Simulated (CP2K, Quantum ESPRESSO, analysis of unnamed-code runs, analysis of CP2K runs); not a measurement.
**O_N in AlN (P6_3mc): levels and formation energies (CP2K)**

Question: at which Fermi levels does O_N in AlN (P6_3mc) change its charge? Model: a cell of 96 host atoms with 1 N taken out and 1 O put in.

Method: CP2K Gaussian and plane waves DFT, PBEsol, SR-DZVP basis, GTH potentials; charged supercells in a uniform background, point-charge correction with alignment at far sites; energies and band edges count from a defect-free reference that was run again at each level, in CP2K 2026.2.

## 1. The starting structure

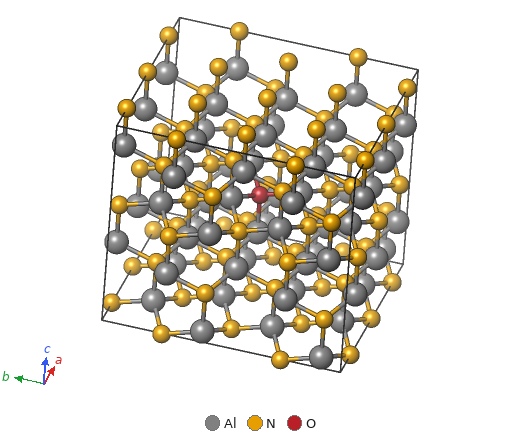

The starting structure, seen from a free direction (aluminium grey, nitrogen orange, oxygen red). Some periodic images of atoms are drawn too.

The cell holds 96 atoms: 48 Al, 47 N and 1 O. Its edges and angles: a = 9.386 Å, b = 10.838 Å, c = 10.034 Å, α = 90.0°, β = 90.0°, γ = 90.0°. It derives from AlN (space group P6_3mc). Nearest the centre at fractional (0.500, 0.584, 0.441): O54 at 0.00 Å, Al83 at 1.90 Å, Al51 at 1.90 Å, Al36 at 1.90 Å, Al50 at 1.91 Å, N55 at 3.08 Å, N87 at 3.08 Å, N95 at 3.08 Å.

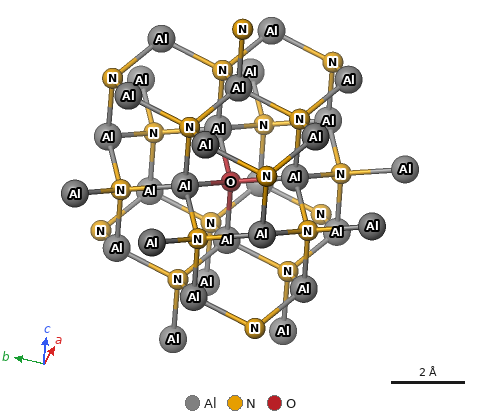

The atoms within 5 Å of the centre.

Known beforehand: the electronic dielectric constant, (4.46, 4.46, 4.69), and the static one, (8.01, 8.01, 9.50), from a response run on this crystal (DFPT, PBEsol, Quantum ESPRESSO) at that run's own cell.

The cell's shortest repeat is 9.4 Å.

The lattice is that of the generated start and is not relaxed at this level, so the cell is under some stress. The defect cells started from host positions that belonged to a slightly different cell and were relaxed from there (far atoms can keep part of that offset, which is not corrected); the defect-free reference was therefore run again, with its atoms relaxed in this cell from the symmetric sites after random displacements of about 0.02 Å, and all energies, band edges, site potentials and the largest displacements by state count from it. The distances above are those of the first positions.

## 2. Band edges

Levels are counted from the valence top, which comes from the defect-free supercell, zone centre alone; the energy of the host comes from the defect-free supercell at the defects' own k-points, so that the host's part of the sampling error cancels.

The reference run again (same program, basis, grids and k-point as the defect cells; input and log not shown here) gives a total energy of -15791.851 eV, 0.347 eV below the mismatched cell, a highest filled level at 5.823 eV and a lowest empty one at 9.863 eV on its own zero.

The gap at this level is 4.04 eV.

Test of the sampling: at the zone centre alone the host's energy lies 17 meV an atom above its value on a dense mesh of the primitive cell, both taken in plane waves, close enough for the relaxations, while formation energies at this sampling may be off by a tenth of an eV or more.

## 3. Relaxing each charge state

Each state starts from the atoms near the defect displaced at random, so that no symmetry of the ideal site is imposed. An odd electron count needs spin polarisation, and the total moment is held fixed to keep the state apart from its neighbours in spin. Charge 0 is shown in full.

defect.inp

```
&GLOBAL
  PROJECT defect
  RUN_TYPE GEO_OPT
  PRINT_LEVEL LOW
&END GLOBAL
&FORCE_EVAL
  METHOD QS
  &DFT
    BASIS_SET_FILE_NAME BASIS_MOLOPT
    POTENTIAL_FILE_NAME GTH_POTENTIALS
    UKS T
    MULTIPLICITY 2
    &MGRID
      CUTOFF 500
      REL_CUTOFF 45
      NGRIDS 5
    &END MGRID
    &QS
      METHOD GPW
      EPS_DEFAULT 1.0E-10
      EXTRAPOLATION USE_PREV_P
    &END QS
    &SCF
      SCF_GUESS ATOMIC
      EPS_SCF 1.0E-5
      MAX_SCF 150
      ADDED_MOS 16 16
      CHOLESKY OFF
      EPS_EIGVAL 1.0E-7
      &DIAGONALIZATION ON
        ALGORITHM STANDARD
      &END DIAGONALIZATION
      &MIXING ON
        METHOD BROYDEN_MIXING
        ALPHA 0.2
        BETA 1.5
        NBUFFER 8
      &END MIXING
      &SMEAR ON
        METHOD FERMI_DIRAC
        ELECTRONIC_TEMPERATURE [K] 116.045
        FIXED_MAGNETIC_MOMENT 1
      &END SMEAR
    &END SCF
    &XC
      &XC_FUNCTIONAL
        &GGA_X_PBE_SOL
        &END GGA_X_PBE_SOL
        &GGA_C_PBE_SOL
        &END GGA_C_PBE_SOL
      &END XC_FUNCTIONAL
    &END XC
    &PRINT
      &KPOINTS ON
      &END KPOINTS
      &MULLIKEN ON
        &EACH
          QS_SCF 0
          GEO_OPT 0
          CELL_OPT 0
          MD 0
        &END EACH
        ADD_LAST NUMERIC
      &END MULLIKEN
      &MO ON
        ENERGIES T
        OCCUPATION_NUMBERS T
        &EACH
          QS_SCF 0
          GEO_OPT 0
          CELL_OPT 0
          MD 0
        &END EACH
        ADD_LAST NUMERIC
      &END MO
      &E_DENSITY_CUBE ON
        STRIDE 2 2 2
        &EACH
          QS_SCF 0
          GEO_OPT 0
          CELL_OPT 0
          MD 0
        &END EACH
        ADD_LAST NUMERIC
      &END E_DENSITY_CUBE
      &V_HARTREE_CUBE ON
        STRIDE 2 2 2
        &EACH
          QS_SCF 0
          GEO_OPT 0
          CELL_OPT 0
          MD 0
        &END EACH
        ADD_LAST NUMERIC
      &END V_HARTREE_CUBE
    &END PRINT
  &END DFT
  &SUBSYS
    &CELL
      A 9.3857643000 0.0000000000 0.0000000000
      B 0.0000000000 10.8377472000 0.0000000000
      C 0.0000000000 0.0000000000 10.0339100000
      PERIODIC XYZ
    &END CELL
    &COORD
      Al  -0.0129702813 3.6182654542 2.5190760437
      Al  1.5560497187 0.9203724542 2.5189570438
[... 1 atom line left out ...]
      Al  1.5594295588 4.5481828108 4.9727077415
[... 3 atom lines left out ...]
      N   1.5129421704 4.5252295426 1.9528483783
[... 7 atom lines left out ...]
      N   1.5862585773 4.4804482935 6.9472987916
[... 1 atom line left out ...]
      Al  1.5105292987 6.2958395920 2.5135998462
      Al  -0.0172482813 7.2169644542 5.0131580438
      Al  1.5529307187 9.9157714542 5.0140780438
[... 1 atom line left out ...]
      N   1.5784664279 6.3422344334 4.3892085604
[... 3 atom lines left out ...]
      Al  1.5606253343 6.3618479919 7.5335348758
[... 6 atom lines left out ...]
      Al  3.1158419958 3.6521360764 2.5543822091
[... 2 atom lines left out ...]
      Al  4.6659067938 4.4981361117 4.9802017513
      N   3.1231450175 3.6751135333 4.4402508551
[... 2 atom lines left out ...]
      N   4.7252116091 4.5148649590 1.8916747368
      Al  3.0969858831 3.6076619963 7.5472322368
[... 2 atom lines left out ...]
      Al  4.6976517188 4.5195414542 10.0077280438
[... 3 atom lines left out ...]
      N   4.7171207919 4.5374843709 6.9628023660
      Al  3.1565502758 9.0256500322 2.5556064974
      Al  4.7239212673 6.3422669201 2.4821418131
      Al  3.1620203267 7.1914833356 5.0307855674
      Al  4.7427306297 9.9246253797 5.0044179495
      N   3.1652985979 9.0309286878 4.4570651490
      O   4.6995749608 6.3320461213 4.3784045530
      N   3.0941143763 7.1729373055 1.9312750458
      N   4.7382384612 9.8847277772 1.9312236507
      Al  3.0742154876 9.0289956887 7.5098430750
      Al  4.6603302010 6.3509870056 7.5301182672
      Al  3.1246827188 7.2168094542 10.0081310438
[... 3 atom lines left out ...]
      N   3.1650479894 7.2298193909 6.9007826724
      N   4.7332043708 9.8831341787 6.9115861314
      Al  6.3029385256 3.6482299542 2.5403389406
[... 2 atom lines left out ...]
      Al  7.8294310145 4.4688159240 5.0191987495
      N   6.2237207962 3.6524314275 4.4398685806
[... 2 atom lines left out ...]
      N   7.8657709916 4.4961016978 1.9759488045
      Al  6.2693894989 3.6555099630 7.5458306302
[... 6 atom lines left out ...]
      N   7.8401044410 4.4692443430 6.8974684368
      Al  6.2485149115 9.0299136117 2.4722910793
      Al  7.8806482160 6.3300904868 2.5399356729
      Al  6.2475050224 7.2619989798 5.0282874610
      Al  7.8361747188 9.9165994542 5.0129580438
      N   6.2273065262 8.9966824383 4.4483881076
      N   7.8628666920 6.3480055867 4.4657580736
      N   6.2231859270 7.2284544682 1.9510231300
[... 1 atom line left out ...]
      Al  6.2314282848 9.0301346923 7.4732282810
      Al  7.8855740468 6.3142539699 7.5069239199
      Al  6.2667117187 7.2189104542 10.0078590438
[... 3 atom lines left out ...]
      N   6.2162640704 7.2274280494 6.9200789505
      N   7.8361617188 9.9107394542 6.9248210438
    &END COORD
    &KIND Al
      BASIS_SET DZVP-MOLOPT-SR-GTH-q3
      POTENTIAL GTH-PBE-q3
    &END KIND
    &KIND N
      BASIS_SET DZVP-MOLOPT-SR-GTH-q5
      POTENTIAL GTH-PBE-q5
    &END KIND
    &KIND O
      BASIS_SET DZVP-MOLOPT-SR-GTH-q6
      POTENTIAL GTH-PBE-q6
    &END KIND
    &PRINT
      &ATOMIC_COORDINATES ON
      &END ATOMIC_COORDINATES
      &CELL ON
      &END CELL
    &END PRINT
  &END SUBSYS
  &PRINT
    &FORCES ON
    &END FORCES
  &END PRINT
&END FORCE_EVAL
&MOTION
  &GEO_OPT
    OPTIMIZER BFGS
    MAX_ITER 80
    MAX_FORCE [eV*angstrom^-1] 0.04
    RMS_FORCE [eV*angstrom^-1] 0.04
    MAX_DR 5.0E-2
    RMS_DR 3.0E-2
  &END GEO_OPT
  &PRINT
    &TRAJECTORY ON
    &END TRAJECTORY
    &CELL ON
    &END CELL
    &FORCES ON
    &END FORCES
    &RESTART OFF
    &END RESTART
    &RESTART_HISTORY OFF
    &END RESTART_HISTORY
  &END PRINT
&END MOTION
```

The run is started by

```
OMP_NUM_THREADS=1 cp2k.psmp -i defect.inp -o defect.out
```

Numbers of over 12 decimals in the logs are rounded to 6 here.

What it wrote:

```text
CP2K| version string:                                       CP2K version 2026.2
 CP2K| Input file name                                                defect.inp

[...]
GLOBAL| Basis set file name                                        BASIS_MOLOPT
 GLOBAL| Potential file name                                      GTH_POTENTIALS
[...]
GLOBAL| Project name                                                     defect
 GLOBAL| Run type                                                        GEO_OPT
[...]
GLOBAL| Total number of message passing processes                             1
 GLOBAL| Number of threads for this process                                    1
[...]
CELL| Volume [angstrom^3]:                                          1020.654751
 CELL| Vector a [angstrom]:       9.386     0.000     0.000   |a| =     9.385764
 CELL| Vector b [angstrom]:       0.000    10.838     0.000   |b| =    10.837747
 CELL| Vector c [angstrom]:       0.000     0.000    10.034   |c| =    10.033910
[...]
Integrated spin density:                                          1.0000000000
  Integrated absolute spin density:                                 1.0428392457

 The sum of alpha and beta density is written in Cube    file format to the file:

 defect-ELECTRON_DENSITY-1_5.cube

 The spin density is written in Cube    file format to the file:

 defect-SPIN_DENSITY-1_5.cube

 !-----------------------------------------------------------------------------!
                     Mulliken Population Analysis

 #  Atom  Element  Kind  Atomic population (alpha,beta) Net charge  Spin moment
       1     Al       1         1.143659     1.116118     0.740224     0.027541
       2     Al       1         1.141799     1.115372     0.742828     0.026427
       3     Al       1         1.144110     1.115251     0.740639     0.028859
[...]
95     N        2         2.862436     2.878504    -0.740941    -0.016068
      96     N        2         2.867261     2.877734    -0.744995    -0.010472
 # Total charge and spin      193.000000   192.000000    -0.000000     1.000000

 !-----------------------------------------------------------------------------!

 ENERGY| Total FORCE_EVAL ( QS ) energy [hartree]           -586.346957
[key lines of the parts left out:]
Fermi energy:                                                 0.363733
Total energy (extrapolated to T->0):                       -586.346957
```

The job ended after 56 min (1 thread of Arm Neoverse V2, shared host; peak memory 3.1 GiB).

The trajectory file begins after the first move, so step 0 below is not the start; the moves count from the displaced start. The last entry is the final structure solved once more.

Relaxation path:

```csv
step,energy less that of the first step (eV)
0,0.0000
1,-0.4053
2,-0.4501
3,-0.4643
4,-0.4671
5,-0.4590
```

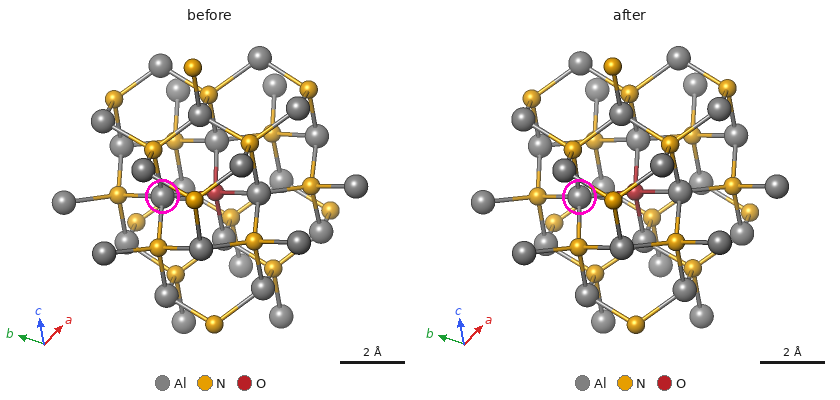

Before and after: the atoms that start within 5 Å of the centre. Al51, which moves most, is ringed if it is among them.

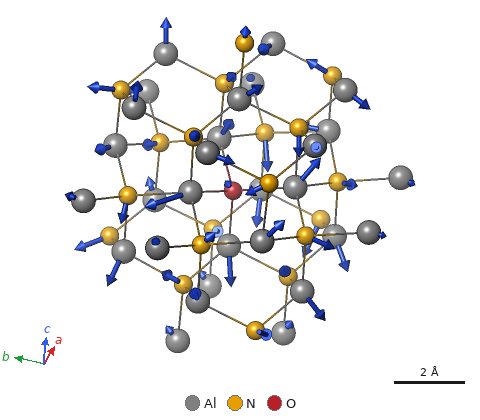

Displacements in the relaxation near the centre, exaggerated; the longest in the cell stands for 0.10 Å.

The atoms that moved most (Å):

```csv
atom,dx,dy,dz,length
Al51,-0.076,0.064,-0.002,0.099
N72,-0.041,0.017,-0.061,0.076
N86,-0.048,-0.024,-0.049,0.073
N56,-0.044,0.051,-0.015,0.069
Al50,-0.030,-0.017,-0.060,0.069
Al82,-0.053,-0.011,-0.042,0.069
N64,-0.040,0.051,0.018,0.067
Al33,0.008,-0.042,-0.053,0.067
```

Neighbours of O54 at the end:

```csv
atom,distance (Å)
Al51,1.954
Al83,1.962
Al50,1.973
Al36,1.980
N55,3.054
N87,3.055
N40,3.071
N63,3.094
N95,3.095
N53,3.108
N48,3.110
N85,3.111
N22,3.116
N86,3.122
N69,3.132
N37,3.132
```

Energies on the run's own zero. States near gap, by row:

```csv
spin,k,band,energy (eV),filled by count
up,0,189,5.402,1
up,0,190,5.592,1
up,0,191,5.607,1
up,0,192,5.814,1
up,0,193,9.653,1
up,0,194,10.72,0
up,0,195,10.83,0
up,0,196,10.83,0
up,0,197,10.94,0
down,0,188,5.404,1
down,0,189,5.413,1
down,0,190,5.604,1
down,0,191,5.618,1
down,0,192,5.825,1
down,0,193,9.714,0
down,0,194,10.78,0
down,0,195,10.88,0
down,0,196,10.88,0
```

The states that were run, at the zone centre alone, on 1 thread of Arm Neoverse V2, shared host:

```csv
charge,moment (μB),outcome,structures computed,largest displacement of a host atom from its site (Å),lowest empty less highest filled level (eV),time
+1,0,converged,6,0.09,3.87,18 min
0,1,converged,6,0.08,0.06,56 min
```

Against the host's sites the lattice moves most at charge +1 (0.09 Å); the smallest move among the states is 0.08 Å.

## 4. Corrections and levels

A charged cell interacts with its images and the background. The point-charge term, screened by the static dielectric constant, takes that out, and the potential far from the defect is aligned with the host's. Chemical potentials: Al (fcc), N (N2 molecule) and O (O2 molecule), run alike.

By state, in eV; the first energy still holds the atoms taken out or put in:

```csv
charge,moment (μB),"energy over the host, electrons at the valence top",point-charge term,potential shift at far sites,its spread,correction
0,1,-163.462,0.000,-,-,0.000
+1,0,-167.322,0.237,-0.012,0.018,0.225
```

Potentials at atomic sites for charge +1, some of the atoms; distances and the model charge refer to the site on which the defect was built:

```csv
atom,distance from that site (Å),potential less the host's (eV),point-charge model (eV)
Al51,1.959,-0.536,-0.389
N40,3.083,-0.167,-0.121
Al68,3.671,-0.015,-0.027
N80,4.396,0.029,0.026
N8,4.407,0.016,0.026
Al35,4.822,0.033,0.065
N23,5.397,0.004,0.040
Al17,5.749,0.086,0.075
Al25,6.237,0.102,0.091
Al43,6.522,0.118,0.111
N46,7.380,0.105,0.112
```

Over the charge states the far sites scatter by a standard deviation of up to 0.02 eV about the model once its mean shift is taken off, which is the uncertainty of the alignment.

Limit set by the element alone; other compounds of these elements are not counted. Chemical potentials from the elements' reference states: Al 0.00 eV, N -2.99 eV, O 0.00 eV. Formation energies (Al-rich), with the Fermi level at the valence top and at the conduction bottom (gap 4.04 eV):

```csv
charge,at valence top (eV),at conduction bottom (eV),correction included (eV)
+1,-6.84,-2.80,0.22
0,-3.21,-3.21,0.00
```

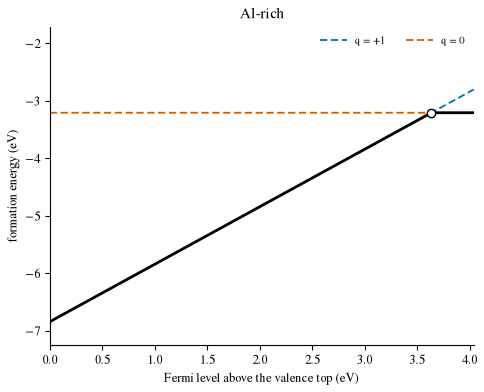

Formation energy against Fermi level; the thick line follows the lowest charge state and circles mark the transition levels.

Limit set by the element alone; other compounds of these elements are not counted. Chemical potentials from the elements' reference states: N 0.00 eV, Al -2.99 eV, O 0.00 eV. Formation energies (N-rich), with the Fermi level at the valence top and at the conduction bottom (gap 4.04 eV):

```csv
charge,at valence top (eV),at conduction bottom (eV),correction included (eV)
+1,-3.85,0.19,0.22
0,-0.21,-0.21,0.00
```

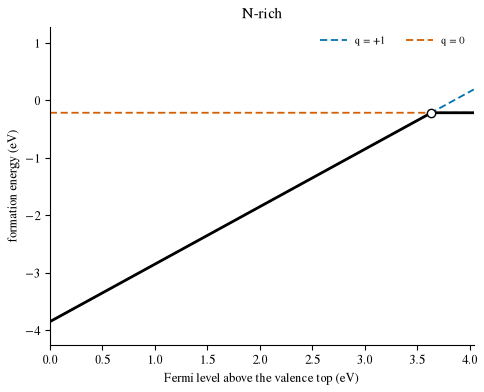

Formation energy against Fermi level; the thick line follows the lowest charge state and circles mark the transition levels.

So at this level: (+1/0) at 3.64 eV (3.86 without the correction), in a gap of 4.04 eV. Before or after the correction (+1/0) lies near a band edge or past it: the carrier may then sit in a band, where the correction doesn't apply, so this need not be the level of a bound state. At charge 0, 39 % of the majority spin lies within 4 Å of the centre, against 29 % for an even spread, which points to a carrier spread as in a band; the levels next to it are then no levels of a bound state. At the zone centre alone a defect band is sampled at one point, which in cells of this size can move these levels by tenths of an eV or more.

Charge transition levels, in eV, zero at the valence-band top of the host:

```csv
,conduction bottom,valence top
O_N,4.04,0.00
```

```csv
,level,energy (eV)
O_N,(+1/0),3.64
```

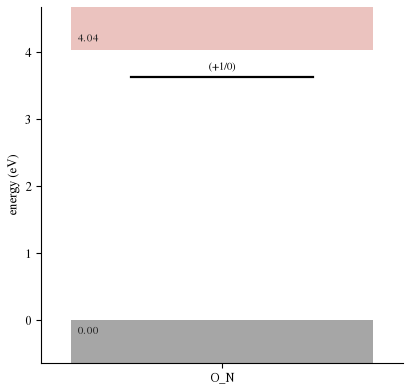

Charge transition levels. Shaded: valence and conduction bands.

## 5. Results

```yaml
gap_of_the_host_cp2k_pbesol: 4.04 eV
level_plus_1_over_0_cp2k_pbesol_sr_dzvp_gamma: 3.64 eV above the valence top, near a band edge before or after the correction
```

At the level trusted most (CP2K, PBEsol, SR-DZVP, Γ) the charge changes at 3.64 eV (+1/0) above the valence top, in a gap of 4.04 eV. Without the point-charge correction (+1/0) would lie near a band edge or past it, so the depth rests on a correction that holds for a bound carrier alone. At charge 0, 39 % of the majority spin on the atoms lies within 4 Å of the centre, against 29 % for an even spread over the atoms of the kind that holds most of it, so that carrier is spread as in a band, and the levels next to it are no levels of a bound state. Of the charges placed (0 and +1), the lowest changes at 3.64 eV (+1/0) above the valence top, in a gap of 4.04 eV. Runs with CP2K Gaussian and plane waves DFT, HSE06, UZH-DZVP basis, GTH potentials, ADMM dz (one or more hit the time limit) were made too; they are left aside, since no levels on a mended reference were formed for them. Only the charges 0 and +1 were placed; others may be stable too. Compounds of O with the host's elements are not counted; they lower the chemical potential of the dopant and raise these formation energies. What this leaves open: sampling at the zone centre alone can move energies of charged and open-shell states by tenths of an eV or more in cells of this size; PBEsol makes the gap too small and tends to spread out bound carriers; where a gas molecule sets a chemical potential or the host's formation energy, its binding is uncorrected.

[Logs are printed without paths, hosts, clocks, repeated set-up lines and the standing remarks that a program may print on its own settings, such as how far it seeks lower states.]

[Hosts, paths, dates, database ids (printed as entryN), source tags and the programs' standing remarks are cut or masked in the printed files.]

[For some hosts the program warned that the k-mesh of the response run may be too coarse for force constants and the static dielectric constant; such warnings are not shown here.]

[Charge tables in the logs are Mulliken or Hirshfeld populations, whose sizes and signs can differ; where basis functions stand at a vacancy, SIESTA counts their charge against the missing atom's valence.]

[In relaxation paths of CP2K, step 0 can be the structure after the first move, since the trajectory file begins there, and the last row can be the final structure solved once more.]

[This study's Quantum ESPRESSO runs used version 7.5.]
